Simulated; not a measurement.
**Y2C: properties at the relaxed cell**

Aim: for Y2C, measure the bulk modulus from energies at several volumes.

Program: an electronic-structure code. Level of theory: DFT PBE, scalar-relativistic, plane waves, PAW. These are calculated values, not measurements.

1 further run of the same task is left out (set aside as unsound or not needed).

## Step 1: The starting structure

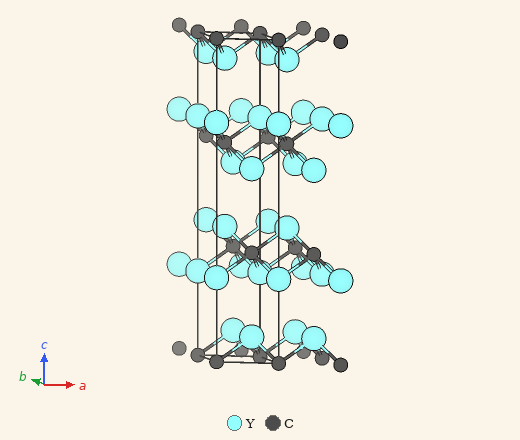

The starting structure, seen slightly off an axis (yttrium light teal, carbon dark grey). 2×2×1 cells are drawn. Atoms on the faces are drawn again on the opposite ones. The cell drawn here is the conventional one.

As a file:

```cif
data_structure
_symmetry_space_group_name_H-M 'R-3m:H'
_symmetry_Int_Tables_number 166
_cell_length_a 3.6071
_cell_length_b 3.6071
_cell_length_c 18.4181
_cell_angle_alpha 90.000
_cell_angle_beta 90.000
_cell_angle_gamma 120.000
_cell_volume 207.54
loop_
_atom_site_label
_atom_site_type_symbol
_atom_site_symmetry_multiplicity
_atom_site_Wyckoff_symbol
_atom_site_fract_x
_atom_site_fract_y
_atom_site_fract_z
_atom_site_occupancy
Y1 Y 6 c 0.33333 0.66667 0.92690 1
C1 C 3 a 0.00000 0.00000 0.00000 1
```

This cell was relaxed beforehand with the same method: volume 23.06 Å³/atom, gap on the mesh none (metal).

## Step 2: The cell scaled to 0.97 of its volume

The input, input.yaml:

```yaml
crystal:
  lattice:
    - [1.7853457682, 1.0307698599, 6.0773450148]
    - [-1.7853457682, 1.0307698599, 6.0773450148]
    - [0.0, -2.0615397198, 6.0773450148]
  atoms:
    - { symbol: "Y", position: [0.2602361063, 0.2602361063, 0.2602361063] }
    - { symbol: "Y", position: [0.7397638937, 0.7397638937, 0.7397638937] }
    - { symbol: C, position: [0.0, 0.0, 0.0] }
basis:
  ecutwfc: 420
kpoints:
  mp_grid: { grid: [15, 15, 15] }
hamiltonian:
  xc: pbe
scf:
  occupations: { method: gaussian, width: 0.1 }
output:
  forces: true
  stress: true
  eigenvalues: true
relax:
  adjacent_minimum: "off"
  f_tol: 0.01
  max_steps: 30
  cell: { stress_tol: 0.1, fix: [volume] }
```

Started as:

```sh
$ dft run input.yaml --threads 1 --pin off --max-ram 2560MiB --backend cpu --events-out ev --progress --plain --runs-dir out
```

The program printed:

```text
Warning: RAYON_NUM_THREADS=1 ignored (pool sized by the plan → 1); use --threads N
basis.fft_grid_basis auto: the FFT boxes are laid along the combinations [[1, 0, -1], [0, 1, -1], [0, 0, 1]] of the cell's own vectors, 3.571, 3.571 and 6.417 Å long. The dense box has 24×24×45 points. Along the cell's own vectors, as sized, it would have 45×45×45, 3.52 times as many. Of the 12 symmetry operations that the crystal satisfies within crystal.symmetry.tolerance (time reversal apart; of a slab, those that keep its plane) the dense box along the cell's own vectors carries 12, and the one as laid loses 8 of those. basis.fft_grid_basis: typed keeps the cell's own vectors: state it where this run's energies or levels are differenced outside the engine with another run's, or held beside a run that keeps those vectors.
Engine: dft, x86_64-unknown-linux-gnu
Pseudopotentials: kind: paw
Pseudopotential: Y, paw, valence charge 11, recommended cutoff 420 eV (normal), Y.paw
Pseudopotential: C, paw, valence charge 4, recommended cutoff 420 eV (normal), C.paw
Functional definition: PBE
  parameter kappa = 0.804
  parameter beta = 0.06672455060314922
  exchange = pbe_x(kappa = kappa, mu = beta*pi^2/3)
  correlation = pbe_c(beta = beta)
Crystal: 3 atoms, lattice volume = 67.104 Å³
Basis set: ecut = 420 eV, 1293 PW (Γ), FFT grids on a1−a3, a2−a3, a3, exchange–correlation on 48×48×90 points (8 copies of the dense FFT grid, shifted against one another)
Bands: 17, of which v1, the nominal top of the filled ones, is band 13 counted from 1 (12 counted from 0)
Symmetry: 12 space group operations
Space group: R-3m (ITA 166), of the structure as read, at distance tolerance 4.1e-5 Å
k-points: 344 of 3375
Non-local potential: Y, projectors of the file, l = 0: 3, l = 1: 2, l = 2: 2, l = 3: 1
Non-local potential: C, projectors of the file, l = 0: 2, l = 1: 2, l = 2: 1
PAW form: soft (Blöchl's): semilocal exchange-correlation on the pseudo side does not see the compensation charge
PAW one-centre angular grid: Y, 590 points (default); XC on 64 Gauss nodes
PAW one-centre angular grid: C, 110 points (default); XC on 64 Gauss nodes
Initial density: superposition of atomic densities (neutral atoms: chi_scale 0, normalization atom), corrected by the library's trained network
Initial wavefunctions: pseudopotential atomic-orbital guess
Functional: x = pbe(κ = 0.804, μ = 0.2195149727645171), c = pbe(β = 0.06672455060314922)
SCF iter   1: F=—  HF=-7949.198206 eV  |F-HF|=—  |Δ(HF+E_count)|=         —  Δρ=2.02e-3  dr2=2.46e-3  ethr=1.77e-3  ⟨swp⟩=4.5  Hψ=26031  notcnv=0
preconditioner: auto → Kerker (q_TF=auto, 2.329 Å⁻¹)  [metal: Δε(μ)=0.006 eV  Ē_g=5.075 eV  σ=0.100 eV  W_gap=0.03  n_scr=16 (ndim 8)  ℏωp=14.3 eV  f_vac=0.000  D(μ)=3.17/eV (n_scr^D=28)]
SCF iter   2: F=—  HF=-7949.196806 eV  |F-HF|=—  |Δ(HF+E_count)|=   1.40e-3  Δρ=1.07e-3  dr2=5.24e-4  ethr=9.45e-6  ⟨swp⟩=2.1  Hψ=11886  notcnv=0
SCF iter   3: F=—  HF=-7949.197138 eV  |F-HF|=—  |Δ(HF+E_count)|=   3.32e-4  Δρ=3.94e-4  dr2=1.02e-4  ethr=2.02e-6  ⟨swp⟩=2.7  Hψ=8511  notcnv=0
SCF iter   4: F=—  HF=-7949.197197 eV  |F-HF|=—  |Δ(HF+E_count)|=   5.84e-5  Δρ=9.01e-5  dr2=7.45e-6  ethr=3.91e-7  ⟨swp⟩=2.2  Hψ=7204  notcnv=0
SCF iter   5: F=—  HF=-7949.197196 eV  |F-HF|=—  |Δ(HF+E_count)|=   1.31e-6  Δρ=2.17e-5  dr2=3.04e-7  ethr=2.86e-8  ⟨swp⟩=2.4  Hψ=7448  notcnv=0
SCF iter   6: F=-7949.197196 eV  HF=-7949.197196 eV  |F-HF|=1.88e-8  |Δ(HF+E_count)|=   9.49e-8  Δρ=6.07e-6  dr2=3.45e-8  ethr=3.85e-10  ⟨swp⟩=4.8  Hψ=23923  notcnv=0
SCF 1 converged in 6 iterations: F = -7949.197196 eV  dr2 = 3.45e-8
relax step   1: F+E_penalty+E_count = -7949.19719561 eV  Δ(F+E_penalty+E_count) = +0.000e0 eV  max|allowed force component| = 2.542e-1 eV/Å  Δτ_max = 0.0000 Å  P = +2.611 GPa  Ω = 67.104 Å³  fix = [volume]  reactions: volume +2.611 GPa  (6 SCF iters, dr2 threshold 1.00e-7 eV, accepted)
Initial density: handed on by an earlier stage of this run
Initial wavefunctions: those handed on with the density
iter 1 solved again at ethr=9.73e-4 eV; its pass at ethr=3.10e-3 eV (dr2=2.53e-1 eV) is discarded
SCF iter   1: F=—  HF=-7949.167827 eV  |F-HF|=—  |Δ(HF+E_count)|=         —  Δρ=1.17e-2  dr2=2.57e-1  ethr=9.73e-4  ⟨swp⟩=1.0  Hψ=36743  notcnv=0
preconditioner: auto → Kerker (q_TF=auto, 2.329 Å⁻¹)  [metal: Δε(μ)=0.006 eV  Ē_g=4.784 eV  σ=0.100 eV  W_gap=0.03  n_scr=16 (ndim 8)  ℏωp=14.3 eV  f_vac=0.000  D(μ)=2.85/eV (n_scr^D=28)]
SCF iter   2: F=—  HF=-7949.132547 eV  |F-HF|=—  |Δ(HF+E_count)|=   3.53e-2  Δρ=4.00e-3  dr2=3.84e-2  ethr=9.73e-4  ⟨swp⟩=2.0  Hψ=8256  notcnv=0
SCF iter   3: F=—  HF=-7949.126315 eV  |F-HF|=—  |Δ(HF+E_count)|=   6.23e-3  Δρ=1.95e-3  dr2=1.33e-2  ethr=1.48e-4  ⟨swp⟩=1.0  Hψ=6569  notcnv=0
SCF iter   4: F=—  HF=-7949.123142 eV  |F-HF|=—  |Δ(HF+E_count)|=   3.17e-3  Δρ=5.11e-4  dr2=2.25e-4  ethr=5.13e-5  ⟨swp⟩=2.4  Hψ=8144  notcnv=0
SCF iter   5: F=—  HF=-7949.123093 eV  |F-HF|=—  |Δ(HF+E_count)|=   4.92e-5  Δρ=8.43e-5  dr2=7.15e-6  ethr=8.65e-7  ⟨swp⟩=2.5  Hψ=9969  notcnv=0
SCF iter   6: F=—  HF=-7949.123093 eV  |F-HF|=—  |Δ(HF+E_count)|=   6.87e-7  Δρ=1.96e-5  dr2=3.33e-7  ethr=2.75e-8  ⟨swp⟩=2.7  Hψ=9324  notcnv=0
SCF iter   7: F=-7949.123093 eV  HF=-7949.123093 eV  |F-HF|=2.17e-9  |Δ(HF+E_count)|=   6.18e-8  Δρ=4.84e-6  dr2=2.16e-8  ethr=1.15e-9  ⟨swp⟩=5.3  Hψ=24194  notcnv=0
SCF 2 converged in 7 iterations: F = -7949.123093 eV  dr2 = 2.16e-8
relax step   2: F+E_penalty+E_count = -7949.12309343 eV  Δ(F+E_penalty+E_count) = +7.410e-2 eV  max|allowed force component| = 1.137e0 eV/Å  Δτ_max = 0.0825 Å  P = -0.350 GPa  Ω = 67.104 Å³  energy of the carried Pulay correction = -1.500e-17 eV  fix = [volume]  (7 SCF iters, dr2 threshold 3.00e-7 eV, rejected (line search))
Basis set: ecut = 420 eV, 1287 PW (Γ), FFT grids on a1−a3, a2−a3, a3, exchange–correlation on 48×48×90 points (8 copies of the dense FFT grid, shifted against one another)
iter 1 solved again at ethr=5.43e-4 eV; its pass at ethr=3.10e-3 eV (dr2=1.41e-1 eV) is discarded
SCF iter   1: F=—  HF=-7949.227323 eV  |F-HF|=—  |Δ(HF+E_count)|=         —  Δρ=8.54e-3  dr2=1.41e-1  ethr=5.43e-4  ⟨swp⟩=1.0  Hψ=36565  notcnv=0
preconditioner: auto → Kerker (q_TF=auto, 2.329 Å⁻¹)  [metal: Δε(μ)=0.003 eV  Ē_g=5.185 eV  σ=0.100 eV  W_gap=0.02  n_scr=16 (ndim 8)  ℏωp=14.3 eV  f_vac=0.000  D(μ)=3.13/eV (n_scr^D=28)]
SCF iter   2: F=—  HF=-7949.207521 eV  |F-HF|=—  |Δ(HF+E_count)|=   1.98e-2  Δρ=3.16e-3  dr2=2.75e-2  ethr=5.40e-4  ⟨swp⟩=2.0  Hψ=6836  notcnv=0
SCF iter   3: F=—  HF=-7949.202852 eV  |F-HF|=—  |Δ(HF+E_count)|=   4.67e-3  Δρ=1.29e-3  dr2=6.55e-3  ethr=1.06e-4  ⟨swp⟩=1.1  Hψ=5876  notcnv=0
SCF iter   4: F=—  HF=-7949.201461 eV  |F-HF|=—  |Δ(HF+E_count)|=   1.39e-3  Δρ=3.62e-4  dr2=8.00e-5  ethr=2.52e-5  ⟨swp⟩=2.3  Hψ=7709  notcnv=0
SCF iter   5: F=—  HF=-7949.201446 eV  |F-HF|=—  |Δ(HF+E_count)|=   1.48e-5  Δρ=8.16e-5  dr2=6.67e-6  ethr=3.08e-7  ⟨swp⟩=2.0  Hψ=8156  notcnv=0
SCF iter   6: F=—  HF=-7949.201446 eV  |F-HF|=—  |Δ(HF+E_count)|=   5.18e-7  Δρ=1.98e-5  dr2=4.02e-7  ethr=2.56e-8  ⟨swp⟩=2.0  Hψ=7474  notcnv=0
SCF iter   7: F=—  HF=-7949.201446 eV  |F-HF|=—  |Δ(HF+E_count)|=   2.91e-7  Δρ=3.75e-6  dr2=1.32e-8  ethr=1.55e-9  ⟨swp⟩=2.0  Hψ=7442  notcnv=0
SCF iter   8: F=—  HF=-7949.201446 eV  |F-HF|=—  |Δ(HF+E_count)|=   2.42e-9  Δρ=9.57e-7  dr2=9.18e-10  ethr=5.08e-11  ⟨swp⟩=2.6  Hψ=9807  notcnv=0
SCF iter   9: F=-7949.201446 eV  HF=-7949.201446 eV  |F-HF|=3.64e-12  |Δ(HF+E_count)|=  6.73e-11  Δρ=1.45e-7  dr2=1.46e-11  ethr=1.00e-12  ⟨swp⟩=4.1  Hψ=19736  notcnv=0
the search or the solves at the SCF's close seem to have found levels that the self-consistency loop had missed (the run counts 2). By its estimate they hold under 1e-12 electrons; where the run keeps them, the occupations were computed again with them
SCF 3 converged in 9 iterations: F = -7949.201446 eV  dr2 = 1.46e-11
relax step   3: F+E_penalty+E_count = -7949.20144619 eV  Δ(F+E_penalty+E_count) = -4.251e-3 eV  max|allowed force component| = 9.506e-3 eV/Å  Δτ_max = 0.0184 Å  P = +1.907 GPa  Ω = 67.104 Å³  fix = [volume]  reactions: volume +1.907 GPa  (9 SCF iters, accepted)
Initial wavefunctions: pseudopotential atomic-orbital guess (no wavefunctions were taken with the density)
iter 1 solved again at ethr=4.85e-7 eV; its pass at ethr=3.10e-3 eV (dr2=1.26e-4 eV) is discarded
SCF iter   1: F=—  HF=-7949.201458 eV  |F-HF|=—  |Δ(HF+E_count)|=         —  Δρ=9.16e-6  dr2=7.09e-9  ethr=4.85e-7  ⟨swp⟩=3.1  Hψ=40413  notcnv=0
eigensolver tolerance schedule: the retry pair's looser diagonalisation over-reported the residual by 17770.67 of it (diagonalisation noise at an unbounded share of the residual, at the tolerance the schedule requests for it); recorded, not acted on — ethr = c·dr2/N_el stays at c = 1.0e-1
preconditioner: auto → Kerker (q_TF=auto, 2.329 Å⁻¹)  [metal: Δε(μ)=0.004 eV  Ē_g=5.063 eV  σ=0.100 eV  W_gap=0.02  n_scr=16 (ndim 8)  ℏωp=14.3 eV  f_vac=0.000  D(μ)=3.16/eV (n_scr^D=28)]
SCF iter   2: F=—  HF=-7949.201456 eV  |F-HF|=—  |Δ(HF+E_count)|=   2.20e-6  Δρ=4.90e-6  dr2=2.01e-9  ethr=2.73e-11  ⟨swp⟩=2.9  Hψ=13009  notcnv=0
SCF iter   3: F=—  HF=-7949.201456 eV  |F-HF|=—  |Δ(HF+E_count)|=   1.23e-8  Δρ=2.26e-6  dr2=4.33e-10  ethr=7.74e-12  ⟨swp⟩=2.0  Hψ=7462  notcnv=0
SCF iter   4: F=-7949.201456 eV  HF=-7949.201456 eV  |F-HF|=5.46e-12  |Δ(HF+E_count)|=   3.37e-9  Δρ=1.27e-7  dr2=9.67e-12  ethr=1.00e-12  ⟨swp⟩=4.9  Hψ=23501  notcnv=0
SCF 4 converged in 4 iterations: F = -7949.201456 eV  dr2 = 9.67e-12
relax step   4: F+E_penalty+E_count = -7949.20145623 eV  Δ(F+E_penalty+E_count) = -1.004e-5 eV  max|allowed force component| = 9.482e-3 eV/Å  Δτ_max = 0.0000 Å  P = +1.907 GPa  Ω = 67.104 Å³  fix = [volume]  reactions: volume +1.907 GPa  stress off target by 3.12e-2 GPa on what of the cell is left free  SCF on the basis re-selected at this cell (its energy is not comparable with the rows above)  (4 SCF iters)
basis re-selected at this cell: Δ(F+E_penalty+E_count) = -1.004e-5 eV, ΔP = +0.000 GPa vs the last step (what re-selecting the basis moved, of the pressure what is left beyond the Pulay correction that the steps carried, after the strain that the cell walked since its last selection, with what the two solves' SCF thresholds leave and, on support functions, any second-order correction that the steps lacked; it is no measure of the basis error at this ecutwfc). This SCF's stress stands 3.12e-2 GPa from its target on what of the cell is left free (relax.cell.stress_tol is 1.00e-1 GPa) and its largest allowed force component is 9.48e-3 eV/Å (relax.f_tol is 1.00e-2 eV/Å): within both
SCF converged after 4 iterations
Free energy (F): -7949.201456 eV
Harris-Foulkes:  -7949.201456 eV  (|F-HF|=5.46e-12)
Internal energy: -7949.185639 eV  (E = F + TS)
E sigma→0 (E₀):  -7949.193548 eV
Entropy (-TS):   -0.015817 eV (-5.272 meV/atom)
Fermi energy:    9.904551 eV
--- Per-component energies (eV) ---
  E_band       = -203.917515
  E_kinetic    = 699.424910
  E_local      = -1398.975431  (includes V_loc(G=0)·N_el)
  E_nonlocal   = 126.268757
  E_hartree    = 470.526099
  E_xc         = -395.960454
  E_vxc        = -459.337921  (∫ρ·V_xc dr)
  E_paw        = -5749.307999  (= ΣΔE_a)
  E_vpaw       = -112.350023  (= ΣTr[D̂ρ^β])
  E_aug_tail   = 0.000011  (compensation charges beyond the density's cutoff)
  E_ewald      = -1701.161533
  E_smearing   = -0.015817  (= −TS)
  E_closure    = 0.000000  (closes the sum)
  Σ components = -7949.201456   (vs F -7949.201456, Δ=0.00e0)
--- Forces (eV/Å), atoms counted from 1 ---
  atom   1  Y      0.00000000     0.00000000     0.00948181
  atom   2  Y     -0.00000000     0.00000000    -0.00948181
  atom   3  C      0.00000000     0.00000000    -0.00000000
  max |Σ_I F_I| component: 9.25e-18 eV/Å
--- Stress (GPa, compression-positive) ---
        1.891554       0.000000      -0.000000
        0.000000       1.891554      -0.000000
       -0.000000      -0.000000       1.938421
  P = ⅓ Tr σ = 1.9072 GPa (19.072 kbar)
--- Band table (eV; the first three rows and the last of 344) ---
  k-point 0: bands = ["-32.0444", "-31.9658", "-12.4360", "-11.8695", "-11.8695", "-11.7960", "-11.7960", "-11.7819", "0.6895", "6.4908", "7.9684", "8.5813", "8.5813", "12.0644", "12.0794", "12.0794", "13.9000"]
  k-point 1: bands = ["-32.0415", "-31.9645", "-12.4276", "-11.8955", "-11.8762", "-11.8176", "-11.7994", "-11.7816", "0.7294", "6.5756", "7.7749", "8.6016", "8.7597", "11.9035", "12.1123", "12.1414", "13.2855"]
  k-point 2: bands = ["-32.0332", "-31.9610", "-12.4039", "-11.9642", "-11.8946", "-11.8768", "-11.8094", "-11.7859", "0.8373", "6.8172", "7.4821", "8.6529", "8.9976", "11.4830", "12.2527", "12.3178", "12.6100"]
  k-point 343: bands = ["-32.0319", "-31.9743", "-12.3121", "-11.9374", "-11.8676", "-11.8649", "-11.8217", "-11.8081", "0.8500", "6.0076", "8.5159", "8.6550", "9.2018", "10.9287", "11.9813", "12.3596", "13.3879"]
--- Relaxed structure (3 steps of the walk, 2 accepted, 1 SCFs on fresh bases) ---
  F+E_penalty+E_count = -7949.20145623 eV   max|allowed force component| = 9.482e-3 eV/Å   (the final SCF, on the basis selected at the relaxed cell)
  cell:  # Å, volume = 67.1041 Å³
    - [1.7893510382411442, 1.0330823036032608, 6.050168497268748]
    - [-1.7893510382411442, 1.0330823036032608, 6.050168497268748]
    - [-1.7439356941387216e-18, -2.0661646072065216, 6.050168497268748]
  atoms:
    - { symbol: Y, position: [0.259224206743045, 0.259224206743045, 0.259224206743045] }
    - { symbol: Y, position: [0.7407757932569549, 0.7407757932569549, 0.7407757932569549] }
    - { symbol: C, position: [-2.347430942534901e-36, -2.347430942534901e-36, -2.347430942534901e-36] }
```

Run time: 81 s. Hardware: 1 thread of an x86-64 CPU, shared host; peak memory 0.64 GiB.

Step by step:

```
step  E - E(step 1) (eV/cell)  largest force component (eV/Å)  pressure (GPa)  volume (Å³)
   1                   0.0000                          0.2542            2.61        67.10
   2                   0.0741                          1.1371           -0.35        67.10
   3                  -0.0042                          0.0095            1.91        67.10
   4                  -0.0043                          0.0095            1.91        67.10
```

Step 1 is the start. Step 4 repeats the geometry before it on a plane-wave basis chosen anew for that cell, so its energy need not be comparable with the rows above. Step 2 was tried and not accepted.

Lengths and angles in the start's conventional setting:

|  | before | after | change |
| --- | --- | --- | --- |
| a (Å) | 3.571 | 3.579 | +0.2 % |
| b (Å) | 3.571 | 3.579 | +0.2 % |
| c (Å) | 18.232 | 18.151 | -0.4 % |
| volume (Å³/atom) | 22.37 | 22.37 | 0.0 % |
| shortest distance (Å) | 2.455 | 2.465 | +0.4 % |
| space group (0.01 Å) | R-3m | R-3m | same |

The run keeps the 12 symmetry operations of the start, so it could not have lowered the symmetry.

## Step 3: The cell scaled to 1.03 of its volume

input.yaml: that of step 2 with these lines changed.

```diff
@@ -2,5 +2,5 @@
   lattice:
-    - [1.7853457682, 1.0307698599, 6.0773450148]
-    - [-1.7853457682, 1.0307698599, 6.0773450148]
-    - [0.0, -2.0615397198, 6.0773450148]
+    - [1.8214230796, 1.0515991053, 6.2001527488]
+    - [-1.8214230796, 1.0515991053, 6.2001527488]
+    - [0.0, -2.1031982106, 6.2001527488]
   atoms:
@@ -21,2 +21,6 @@
   eigenvalues: true
+  write_density: true
+  write_potential: true
+  elf: true
+  volumetric_format: npy
 relax:
```

Started as:

```sh
$ dft run input.yaml --threads 1 --pin off --max-ram 2560MiB --backend cpu --events-out ev --progress --plain --runs-dir out
```

The program printed, shortened:

```text
[...]
relax step   4: F+E_penalty+E_count = -7949.20307331 eV  Δ(F+E_penalty+E_count) = +1.597e-6 eV  max|allowed force component| = 8.740e-3 eV/Å  Δτ_max = 0.0000 Å  P = -1.651 GPa  Ω = 71.255 Å³  fix = [volume]  reactions: volume -1.651 GPa  stress off target by 2.07e-2 GPa on what of the [...]
SCF converged after 4 iterations
Free energy (F): -7949.203073 eV
[...]
E sigma→0 (E₀):  -7949.195022 eV
[...]
  cell:  # Å, volume = 71.2549 Å³
    - [1.8173143405376349, 1.0492269237115703, 6.22822010836527]
    - [-1.8173143405376349, 1.0492269237115703, 6.22822010836527]
    - [1.4126667495403277e-33, -2.098453847423142, 6.22822010836527]
  atoms:
    - { symbol: Y, position: [0.26121510058360015, 0.26121510058360015, 0.2612151005836001] }
    - { symbol: Y, position: [0.7387848994163998, 0.7387848994163998, 0.7387848994163998] }
    - { symbol: C, position: [6.217493687510094e-20, 6.217493687510103e-20, 6.217493687510097e-20] }
```

It took 76 s on 1 thread of an x86-64 CPU, shared host; peak memory 0.66 GiB.

Axes a, b and c in the maps are those of this run's conventional cell (a, b, c = 3.635, 3.635, 18.685 Å).

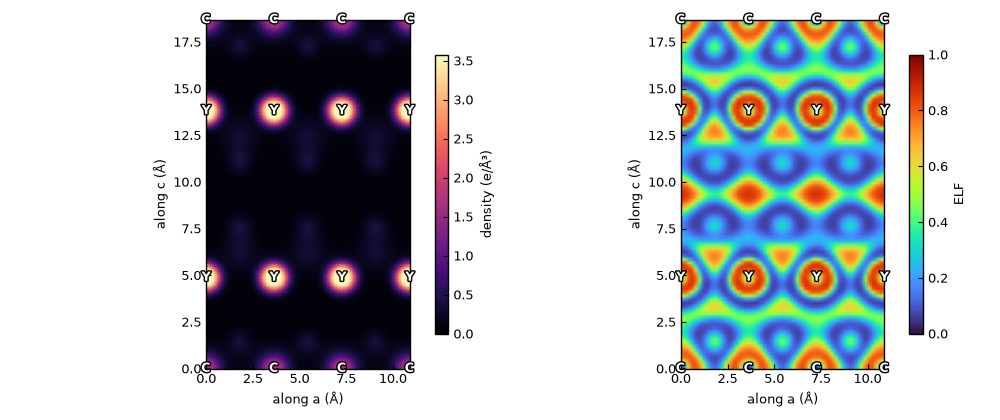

Density (left) and ELF (right) in a lattice plane of the grid's cell (edges 3.63 and 18.68 Å, at 0.000 of the third edge), which holds Y and C. Only atoms in the plane are labelled. Both are smooth fields of the valence electrons: close to the nuclei they are not physical.

Maxima of ELF outside the ion cores: 0.87 between the atoms, 2.7 Å from Y; 0.82 in the shell around C, 0.8 Å from C.

(Part 1 of 3 ends here.)
